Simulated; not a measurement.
# How InP refracts light

InP, cubic, space group F4̄3m (No. 216), with a = 5.861 Å. The run used PBE, from independent transitions between the bands, on a mesh of 8 × 8 × 8 k-points, with Gaussian lines of 0.25 eV full width. The curves follow from the dielectric function.

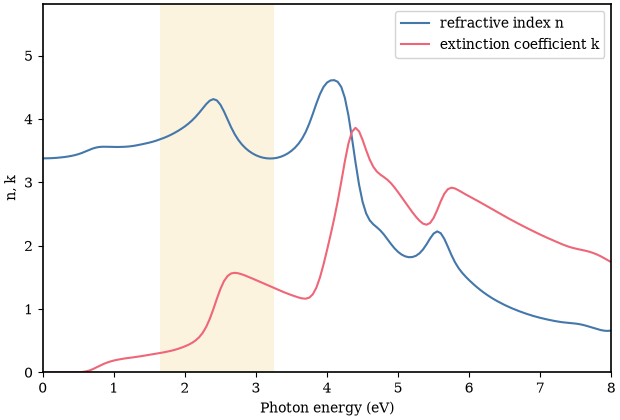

k, which sets how fast the wave dies away, is largest at 4.4 eV (3.86). Past its maximum n falls steeply while k is large: the anomalous dispersion of a strong absorption band. Visible light is shaded.

Weak waves in the curves can still stem from the k-mesh. Excitons are missing, so measured absorption is stronger near its onset. Local fields are left out too. PBE as a rule gives too small a gap, so direct absorption probably starts at a higher energy in the real crystal. Spin–orbit coupling, sizeable for In, isn't included.

Values given without a source come from calculations.

The run (SCF and optical response, PBE, InP, 2 atoms, k-mesh 7×7×7, cutoff 420 eV, dense mesh 8×8×8) took 5.5 s on 4 threads of Arm Neoverse V1, shared host.
